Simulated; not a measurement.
# Vibrational modes of EuZn₂Sb₂

EuZn₂Sb₂ in the trigonal space group P3̄m1. Drawn is one of the zone-centre modes. The arrows give direction and relative size of each atom's displacement. Modes computed with PBEsol by linear response, at the computed lattice constants.

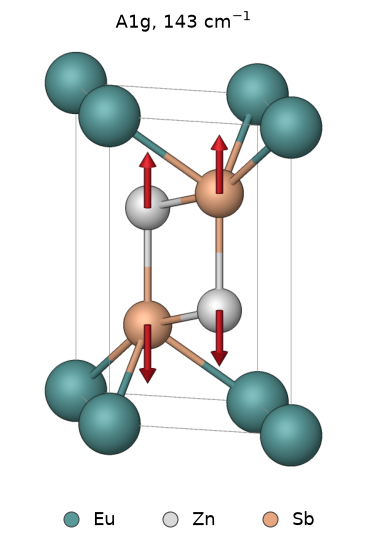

The A1g mode at 143 cm⁻¹: only Zn and Sb atoms move.

The run is spin-polarised and ferromagnetic; other magnetic orders weren't compared here.

Cost of the run (DFPT phonons, PBEsol, spin-polarised, EuZn2Sb2, 5 atoms, k-mesh 9×9×6, cutoff 420 eV): 11 s of wall time on 1 × NVIDIA GB200 (shared by up to 2 runs) with 16 threads of Arm Neoverse V2, shared host.
